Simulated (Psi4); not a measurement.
# B3LYP/6-31G(d) (Cartesian functions) run of C4H5N (pyrrole)

Aim: the energy change on altering one bond length of C4H5N (pyrrole) at B3LYP/6-31G* (Cartesian functions), from 2 runs. 

The results are computed with Psi4 1.11.

**The experiment to reproduce.**

From NIST CCCBDB, for the gas: dipole moment 1.84 D.

The session ends by setting its results against them.

## 1. Starting point

C4H5N has 10 atoms, charge 0, and is taken as a singlet. As SMILES, `c1cc[nH]c1`. The coordinates come from a PBE0-D4/def2-TZVP relaxation.

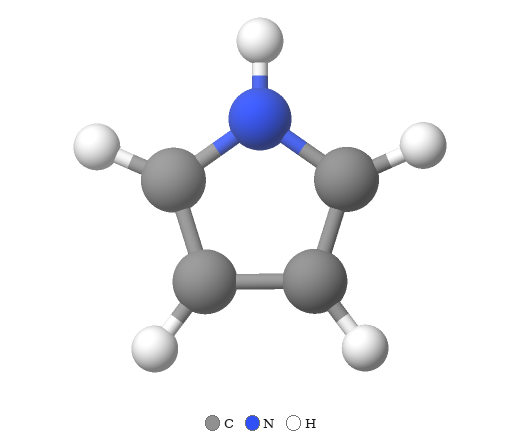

Viewed from a chosen angle; carbon grey, nitrogen blue, hydrogen white.

## 2. Energy and gradient at B3LYP/6-31G(d) (Cartesian functions)

File job.in:

```
memory 1600 MB

molecule molecule1 {
  0 1
  C      0.384600     0.594100    -0.956400
  C      0.750200    -0.724400    -0.589800
  C      0.090300    -1.022300     0.574600
  N     -0.655400     0.066100     0.918400
  C     -0.486100     1.056300    -0.003400
  H      0.721300     1.143400    -1.821400
  H      1.421500    -1.381800    -1.119400
  H      0.092400    -1.914300     1.179700
  H     -1.241900     0.129000     1.729700
  H     -0.993800     2.002600     0.090700
  symmetry c1
  no_reorient
  no_com
}

set globals {
  basis 6-31G*
  puream false
  e_convergence 1e-09
  d_convergence 1e-08
  scf_type pk
  dft_radial_points 99
  dft_spherical_points 590
}

gradient("b3lyp")
print_variables()
```

Run with:

```sh
$ psi4 -i job.in -o job.out -n 1
```

job.out, shortened:

```text
[...]
  Running in c1 symmetry.
[...]
  Nuclear repulsion =  161.734864063550646
[...]
  Multiplicity = 1
[...]
  Nalpha       = 18
  Nbeta        = 18
[...]
    Number of basis functions: 85
[...]
   @RKS iter   1:  -209.84876578726340    1.13636e-01   9.00230e-03 DIIS/ADIIS
[...]
   @RKS iter  11:  -210.16541010849193   -7.38964e-13   8.20629e-09 DIIS
[...]
    Orbital Energies [Eh]
    ---------------------
    Doubly Occupied:
       1A    -14.372632     2A    -10.193945     3A    -10.193929
       4A    -10.157422     5A    -10.156950     6A     -0.970646
       7A     -0.763742     8A     -0.711912     9A     -0.583435
      10A     -0.556550    11A     -0.537094    12A     -0.421899
      13A     -0.416189    14A     -0.397684    15A     -0.379654
      16A     -0.364804    17A     -0.232928    18A     -0.201581
[...]
  @RKS Final Energy:  -210.16541010849193
   => Energetics <=
    Nuclear Repulsion Energy =            161.7348640635506456
    One-Electron Energy =                -602.8271767495119775
    Two-Electron Energy =                 255.6149738249180530
    DFT Exchange-Correlation Energy =     -24.6880712474486259
    Empirical Dispersion Energy =           0.0000000000000000
    VV10 Nonlocal Energy =                  0.0000000000000000
    Total Energy =                       -210.1654101084919262
[...]
 Multipole Moments:
 ------------------------------------------------------------------------------------
     Multipole            Electronic (a.u.)      Nuclear  (a.u.)        Total (a.u.)
 ------------------------------------------------------------------------------------
 L = 1.  Multiply by 2.5417464519 to convert [e a0] to [Debye]
 Dipole X            :         -0.1537328           -0.2915847           -0.4453175
 Dipole Y            :          0.3051387           -0.2573807            0.0477580
 Dipole Z            :         -0.5899125            1.2058342            0.6159217
 Magnitude           :                                                    0.7615432
[...]
  -Total Gradient:
     Atom            X                  Y                   Z
    ------   -----------------  -----------------  -----------------
       1       -0.002701966779    -0.002968329032     0.005962929341
       2       -0.004558619111     0.003733194757     0.004086559314
       3       -0.002495465662     0.009344100513    -0.002713829631
       4        0.005282404980    -0.000556597616    -0.007327167643
       5        0.002757532975    -0.009449633740     0.002434863283
       6       -0.000789897180    -0.001109685793     0.001907689315
       7       -0.001478830893     0.001368579805     0.001214340519
       8        0.000200842780     0.001541078830    -0.001346335798
       9        0.002737592300    -0.000300708278    -0.003785394503
      10        0.001046134702    -0.001602063222    -0.000433217213
[...]
```

Run time: 18 s. Hardware: 1 thread of Intel Xeon 6975P-C (Granite Rapids), shared host; peak memory 0.96 GiB.

## 3. The distorted shape at the same level

File calc.in:

```
memory 1.6 GB

molecule molecule1 {
  0 1
  C     -0.019451    -0.065079     0.081629
  C      0.346149    -1.383579     0.448229
  C     -0.313751    -1.681479     1.612629
  N     -1.059451    -0.593079     1.956429
  C     -0.890151     0.397121     1.034629
  H      0.721300     1.143400    -1.821400
  H      1.017449    -2.040979    -0.081371
  H     -0.311651    -2.573479     2.217729
  H     -1.645951    -0.530179     2.767729
  H     -1.397851     1.343421     1.128729
  symmetry c1
}

set puream false
set e_convergence 1e-09
set d_convergence 1e-08
set scf_type pk
set dft_radial_points 99
set dft_spherical_points 590

result, w = gradient("b3lyp/6-31G*", return_wfn=True)
oeprop(w, "LOWDIN_CHARGES", "QUADRUPOLE", "MAYER_INDICES")
```

Run with:

```sh
$ psi4 -n 1 calc.in calc.out
```

calc.out, shortened:

```text
[...]
  Running in c1 symmetry.
[...]
  Nuclear repulsion =  158.383329849751448
[...]
  Multiplicity = 1
[...]
  Nalpha       = 18
  Nbeta        = 18
[...]
    Number of basis functions: 85
[...]
   @RKS iter   1:  -209.38362288463182    3.37567e-01   1.06094e-02 DIIS/ADIIS
[...]
   @RKS iter  13:  -209.97506703839559   -1.07605e-10   8.92667e-09 DIIS
[...]
    Orbital Energies [Eh]
    ---------------------
    Doubly Occupied:
       1A    -14.389286     2A    -10.221169     3A    -10.213622
       4A    -10.212237     5A    -10.178482     6A     -0.988483
       7A     -0.778814     8A     -0.726625     9A     -0.591997
      10A     -0.554761    11A     -0.543625    12A     -0.431489
      13A     -0.421547    14A     -0.413894    15A     -0.387253
      16A     -0.258717    17A     -0.248964    18A     -0.217269
[...]
  @RKS Final Energy:  -209.97506703839559
   => Energetics <=
    Nuclear Repulsion Energy =            158.3833298497514477
    One-Electron Energy =                -595.5245243804307620
    Two-Electron Energy =                 251.6908320042607556
    DFT Exchange-Correlation Energy =     -24.5247045119770704
    Empirical Dispersion Energy =           0.0000000000000000
    VV10 Nonlocal Energy =                  0.0000000000000000
    Total Energy =                       -209.9750670383955935
[...]
  -Total Gradient:
     Atom            X                  Y                   Z
    ------   -----------------  -----------------  -----------------
       1       -0.009470356049    -0.011368547539     0.021549677046
       2       -0.016797589113     0.003912566963     0.021790794848
       3       -0.000425276765     0.003991999330    -0.002081335872
       4        0.002295828771     0.000722185812    -0.003848517391
       5        0.004335480275    -0.026633330549     0.011855535863
       6        0.017734512934     0.028274462464    -0.045111995344
       7       -0.001078895228     0.001588259073     0.000482637438
       8       -0.000792844805     0.002060870271    -0.000252863765
       9        0.003490508825    -0.001452533127    -0.004096716061
      10        0.000710008801    -0.001096474479    -0.000288851434
[...]
```

It took 20 s on 1 thread of Intel Xeon 6975P-C (Granite Rapids), shared host; peak memory 0.94 GiB.

## 4. What came out

At B3LYP/6-31G* (Cartesian functions):

| quantity | value |
| --- | --- |
| first shape: total energy | -210.16541 Eh |
| first shape: dipole moment | 1.94 D |
| first shape: HOMO energy | -5.49 eV |
| first shape: LUMO energy | 1.48 eV |
| first shape: HOMO–LUMO gap | 6.97 eV |
| first shape: largest force on an atom | 0.521 eV/Å |
| distorted shape: total energy | -209.97507 Eh |
| distorted shape: dipole moment | 3.26 D |
| distorted shape: HOMO energy | -5.91 eV |
| distorted shape: LUMO energy | -3.08 eV |
| distorted shape: HOMO–LUMO gap | 2.83 eV |
| distorted shape: largest force on an atom | 2.886 eV/Å |
| energy change with the C1–H6 bond stretched from 1.079 to 2.373 Å | 5.179 eV |

**Reading.** One bond (distorted shape) is far stretched, which a spin-restricted single reference describes badly; a broken-symmetry solution may lie lower. With the C1–H6 bond stretched from 1.079 to 2.373 Å the energy rises by 5.18 eV (500 kJ/mol). The first shape isn't relaxed at this level, so the change isn't measured from a minimum. A restricted reference can't describe the breaking bond well at this length. The largest force (first shape) is 0.52 eV/Å: the shape isn't a stationary point for this species at this level. Experiment gives 1.84 D for the dipole moment (NIST CCCBDB), so the computed value is 0.10 D (5 %) too high.
